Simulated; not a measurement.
CuSO₂ (charge +1): geometry relaxation

- system: CuSO₂, charge +1
- method: RKS PBE-D4/def2-SVP

Figures and captions count atoms from 1; the log counts them from 0 in places.

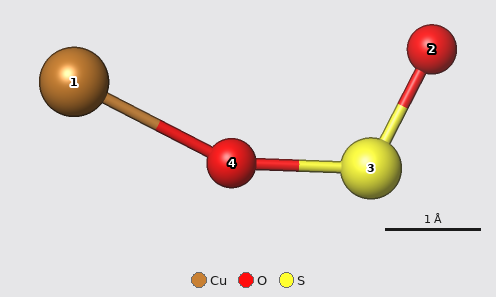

Figure 1. The structure as given in the input (ball-and-stick view, seen at a tilt; atoms are numbered from 1 in the order of the input). Sticks mark near contacts. Bond lengths as drawn: Cu–O 1.89 Å and O–S 1.41 to 1.49 Å.

Key numbers

```csv
quantity,value
outcome,converged
total energy,−59533.5257 eV
mean-field energy,−59533.4326 eV
dispersion energy,−0.0931 eV
SCF solution under orbital rotations,stable
largest force (length of the vector) at the end,0.024 eV/Å
hardware,"4 threads of Arm Neoverse V1, 23 GiB of memory available, shared host"
wall time,6 s (CPU time 21 s)
peak memory,0.15 GiB
```

Input file
```yaml
crystal:
  periodic: [false, false, false]
  atoms:
    - {symbol: Cu, position_ang: [-0.694700, -0.571000, -2.002000]}
    - {symbol: O, position_ang: [-0.429500, 0.506200, 1.657800]}
    - {symbol: S, position_ang: [0.706500, 0.231300, 0.873100]}
    - {symbol: O, position_ang: [0.417800, -0.166500, -0.528900]}
basis:
  gaussian: {orbitals: def2-SVP}
total_charge: 1
hamiltonian: {xc: pbe, dispersion: d4}
relax: {f_tol: 0.03, max_steps: 250}
```

Run as:
```bash
dft run in.yaml --threads 4 --pin off --events-out ev --progress --plain --max-ram 9574MiB
```

What the program printed
```
Functional definition: PBE
  name "PBE"
  cite "Perdew, Burke & Ernzerhof, Phys. Rev. Lett. 77, 3865 (1996) doi:10.1103/PhysRevLett.77.3865"
  parent pbe
  parameter kappa = 0.804
  parameter beta = 0.06672455060314922
  exchange = pbe_x(kappa = kappa, mu = beta*pi^2/3)
  correlation = pbe_c(beta = beta)
875 factors; their error is unknown
mean field evaluation 1: about -59505.3793 eV, gradient 1.3e2 eV
mean field evaluation 2: about -58515.3835 eV, gradient 3.8e2 eV
mean field evaluation 4: about -59521.2280 eV, gradient 8.7e1 eV
mean field evaluation 8: about -59533.2496 eV, gradient 3.8e0 eV
mean field evaluation 16: about -59533.2440 eV, gradient 1.5e-3 eV
mean field -59533.24400383 eV, -2187.8063640586 hartree, gradient 5.2e-5 eV, S^2 0.000000; 0 other end points of the search recorded, 0 dependent functions left out
the calculation of the forces begins
reference -59533.24404999 eV, -2187.8063657551 hartree; 30, 30 occupied and 47, 47 virtual orbitals, 875 factors
relax step   1: F+E_penalty+E_count = -59533.33466878 eV  Δ(F+E_penalty+E_count) = +0.000e0 eV  max|allowed force component| = 3.440e0 eV/Å  Δτ_max = 0.0000 Å  (31 SCF iters, accepted)
these checks for a lower state are left out or cut short: starts, cluster_reference, orbital_swaps, neighbouring_geometries, increment
875 factors; their error is unknown
mean field -59533.36341252 eV, -2187.8107522472 hartree, gradient 2.7e-5 eV, S^2 0.000000; 0 other end points of the search recorded, 0 dependent functions left out
the calculation of the forces begins
reference -59533.36345968 eV, -2187.8107539800 hartree; 30, 30 occupied and 47, 47 virtual orbitals, 875 factors
relax step   2: F+E_penalty+E_count = -59533.45370321 eV  Δ(F+E_penalty+E_count) = -1.190e-1 eV  max|allowed force component| = 1.615e0 eV/Å  Δτ_max = 0.0245 Å  (32 SCF iters, accepted)
these checks for a lower state are left out or cut short: starts, cluster_reference, orbital_swaps, neighbouring_geometries, increment
875 factors; their error is unknown
mean field evaluation 32: about -59533.4154 eV, gradient 9.6e-4 eV
mean field -59533.41537121 eV, -2187.8126616936 hartree, gradient 1.1e-5 eV, S^2 0.000000; 0 other end points of the search recorded, 0 dependent functions left out
the calculation of the forces begins
reference -59533.41542011 eV, -2187.8126634906 hartree; 30, 30 occupied and 47, 47 virtual orbitals, 875 factors
relax step   3: F+E_penalty+E_count = -59533.50536374 eV  Δ(F+E_penalty+E_count) = -5.166e-2 eV  max|allowed force component| = 2.483e-1 eV/Å  Δτ_max = 0.0288 Å  (34 SCF iters, accepted)
these checks for a lower state are left out or cut short: starts, cluster_reference, orbital_swaps, neighbouring_geometries, increment
875 factors; their error is unknown
mean field -59533.41973731 eV, -2187.8128221448 hartree, gradient 1.9e-5 eV, S^2 0.000000; 0 other end points of the search recorded, 0 dependent functions left out
the calculation of the forces begins
reference -59533.41978724 eV, -2187.8128239797 hartree; 30, 30 occupied and 47, 47 virtual orbitals, 875 factors
relax step   4: F+E_penalty+E_count = -59533.51008590 eV  Δ(F+E_penalty+E_count) = -4.722e-3 eV  max|allowed force component| = 1.507e-1 eV/Å  Δτ_max = 0.0233 Å  (33 SCF iters, accepted)
these checks for a lower state are left out or cut short: starts, cluster_reference, orbital_swaps, neighbouring_geometries, increment
875 factors; their error is unknown
mean field -59533.42738074 eV, -2187.8131030358 hartree, gradient 1.8e-5 eV, S^2 0.000000; 0 other end points of the search recorded, 0 dependent functions left out
the calculation of the forces begins
reference -59533.42743410 eV, -2187.8131049966 hartree; 30, 30 occupied and 47, 47 virtual orbitals, 875 factors
relax step   5: F+E_penalty+E_count = -59533.51878349 eV  Δ(F+E_penalty+E_count) = -8.698e-3 eV  max|allowed force component| = 2.784e-1 eV/Å  Δτ_max = 0.0726 Å  (35 SCF iters, accepted)
these checks for a lower state are left out or cut short: starts, cluster_reference, orbital_swaps, neighbouring_geometries, increment
875 factors; their error is unknown
mean field -59533.43242668 eV, -2187.8132884705 hartree, gradient 2.7e-5 eV, S^2 0.000000; 0 other end points of the search recorded, 0 dependent functions left out
the calculation of the forces begins
reference -59533.43248207 eV, -2187.8132905060 hartree; 30, 30 occupied and 47, 47 virtual orbitals, 875 factors
relax step   6: F+E_penalty+E_count = -59533.52483655 eV  Δ(F+E_penalty+E_count) = -6.053e-3 eV  max|allowed force component| = 3.162e-2 eV/Å  Δτ_max = 0.0609 Å  (32 SCF iters, accepted)
these checks for a lower state are left out or cut short: starts, cluster_reference, orbital_swaps, neighbouring_geometries, increment
875 factors; their error is unknown
mean field -59533.43253758 eV, -2187.8132925462 hartree, gradient 1.5e-5 eV, S^2 0.000000; 0 other end points of the search recorded, 0 dependent functions left out
the calculation of the forces begins
reference -59533.43259448 eV, -2187.8132946370 hartree; 30, 30 occupied and 47, 47 virtual orbitals, 875 factors
relax step   7: F+E_penalty+E_count = -59533.52559467 eV  Δ(F+E_penalty+E_count) = -7.581e-4 eV  max|allowed force component| = 2.038e-2 eV/Å  Δτ_max = 0.0424 Å  (33 SCF iters, accepted)
875 factors; their error is unknown
mean field evaluation 64: about -59533.4325 eV, gradient 1.6e-5 eV
```

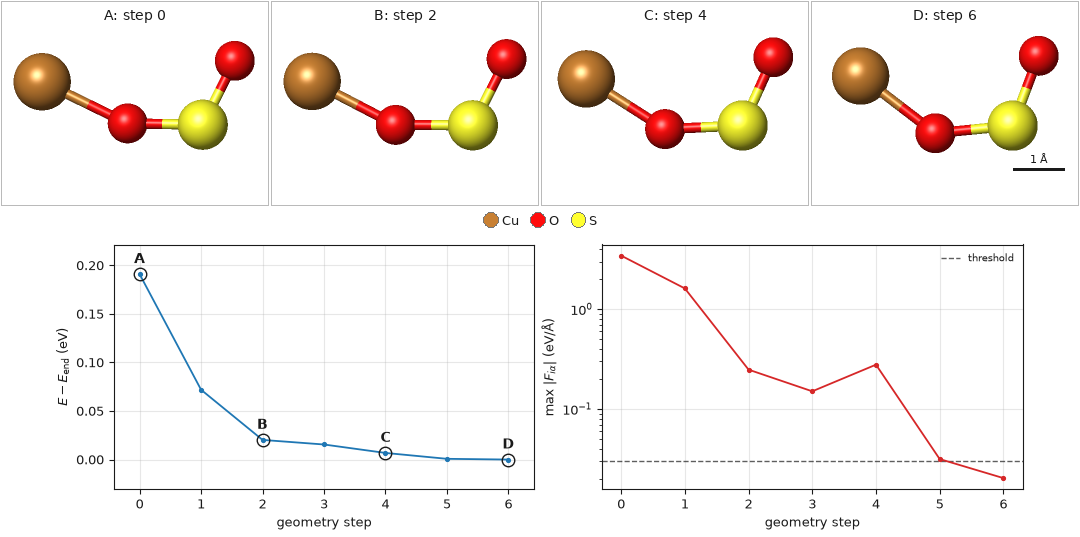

Figure 2. Frames of the relaxation (ball-and-stick view, seen at a tilt) above the curves, on which the letters mark them (the first geometry is step 0 here and step 1 in the log).

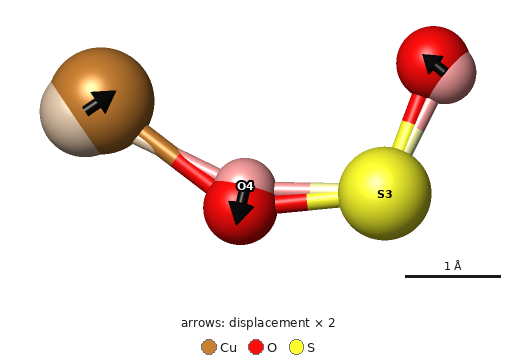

Figure 3. Start (faint) and end (solid) with the displacements as black arrows, magnified 2 times (ball-and-stick view, seen at a tilt). The two geometries are laid on each other by the best rigid fit. The largest moves after the best rigid fit, 0.20 Å, are those of Cu1 and O4. Largest moves by element: Cu 0.20 Å, O 0.20 Å, S 0.02 Å. Among the contacts that change: O2–S3 1.408 → 1.469 Å, S3–O4 1.486 → 1.533 Å, Cu1–O4 1.890 → 1.874 Å. Among the angles that change: Cu1–O4–S3 155.1° → 137.1°. The energy falls by 0.191 eV in 6 geometry steps. Largest force component: 3.4 eV/Å at the start, 0.02 eV/Å at the end. (Atoms are counted from 1 in the order of the input.)

```
mean field -59533.43253758 eV, -2187.8132925462 hartree, gradient 1.6e-5 eV, S^2 0.000000; 1 other end points of the search recorded, 0 dependent functions left out
the calculation of the forces begins
reference -59533.43259448 eV, -2187.8132946370 hartree; 30, 30 occupied and 47, 47 virtual orbitals, 875 factors
Total energy: -59533.52565157 eV, -2187.8167144221 hartree
Atom 0 at    -0.779929    -0.514517    -1.826645 Å, force     0.004372    -0.000453     0.000111 eV/Å
Atom 1 at    -0.545702     0.479818     1.560504 Å, force     0.011865    -0.006103    -0.020382 eV/Å
Atom 2 at     0.724504     0.232575     0.866218 Å, force     0.002683     0.001512     0.007983 eV/Å
Atom 3 at     0.601226    -0.197876    -0.600078 Å, force    -0.018921     0.005043     0.012288 eV/Å
Dipole moment:    -0.142495    -0.153749    -0.536783 e Å
```

Trajectory as extended XYZ (Å, eV, eV/Å), 7 frames, from step=1 to step=7
```
4
Properties=species:S:1:pos:R:3:forces:R:3 step=1 energy=-59533.33467
Cu   -0.6947   -0.5710   -2.0020    0.0652   0.0543   0.1780
O    -0.4295    0.5062    1.6578   -3.3351   0.8893   2.5945
S     0.7065    0.2313    0.8731    3.4396  -0.3040  -0.5899
O     0.4178   -0.1665   -0.5289   -0.1697  -0.6396  -2.1826
4
Properties=species:S:1:pos:R:3:forces:R:3 step=2 energy=-59533.45370
Cu   -0.6966   -0.5717   -2.0054    0.0475   0.0498   0.1629
O    -0.4414    0.5125    1.6783   -1.5930   0.4329   1.2729
S     0.7130    0.2313    0.8726    1.6149  -0.0948  -0.1262
O     0.4251   -0.1721   -0.5455   -0.0694  -0.3879  -1.3096
4
Properties=species:S:1:pos:R:3:forces:R:3 step=3 energy=-59533.50536
Cu   -0.7012   -0.5698   -2.0009    0.0046   0.0352   0.1123
O    -0.4574    0.5181    1.6964   -0.1383   0.0381   0.1180
S     0.7185    0.2322    0.8730    0.0630   0.0070   0.0180
O     0.4402   -0.1805   -0.5686    0.0707  -0.0803  -0.2483
4
Properties=species:S:1:pos:R:3:forces:R:3 step=4 energy=-59533.51009
Cu   -0.7079   -0.5631   -1.9796   -0.0481   0.0138   0.0363
O    -0.4684    0.5148    1.6848    0.0192  -0.0081  -0.0204
S     0.7187    0.2319    0.8701   -0.0686   0.0454   0.1349
O     0.4577   -0.1836   -0.5753    0.0975  -0.0512  -0.1507
4
Properties=species:S:1:pos:R:3:forces:R:3 step=5 energy=-59533.51878
Cu   -0.7369   -0.5426   -1.9163   -0.0879  -0.0086  -0.0390
O    -0.5034    0.5025    1.6413    0.2660  -0.0756  -0.2253
S     0.7208    0.2327    0.8675   -0.2784   0.0452   0.1211
O     0.5196   -0.1926   -0.5924    0.1003   0.0390   0.1432
4
Properties=species:S:1:pos:R:3:forces:R:3 step=6 energy=-59533.52484
Cu   -0.7633   -0.5263   -1.8639   -0.0267  -0.0005  -0.0055
O    -0.5278    0.4886    1.5915   -0.0034  -0.0036  -0.0120
S     0.7231    0.2325    0.8676   -0.0015   0.0078   0.0246
O     0.5681   -0.1948   -0.5952    0.0316  -0.0036  -0.0071
4
Properties=species:S:1:pos:R:3:forces:R:3 step=7 energy=-59533.52559
Cu   -0.7799   -0.5145   -1.8266    0.0044  -0.0005   0.0001
O    -0.5457    0.4798    1.5605    0.0119  -0.0061  -0.0204
S     0.7245    0.2326    0.8662    0.0027   0.0015   0.0080
O     0.6012   -0.1979   -0.6001   -0.0189   0.0050   0.0123
```

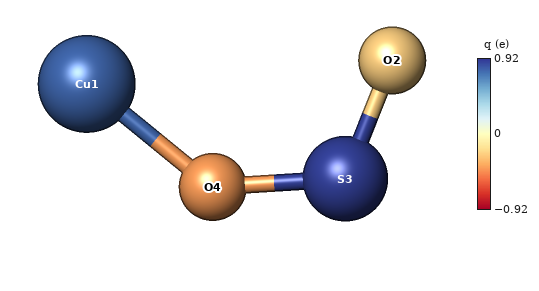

Figure 4. Mulliken charges, as the colour of each atom (ball-and-stick view, seen on its broad side; atoms are numbered from 1 in the order of the input; Mulliken charges depend strongly on the basis). By element: Cu +0.78, O −0.41 to −0.24 and S +0.88 e.
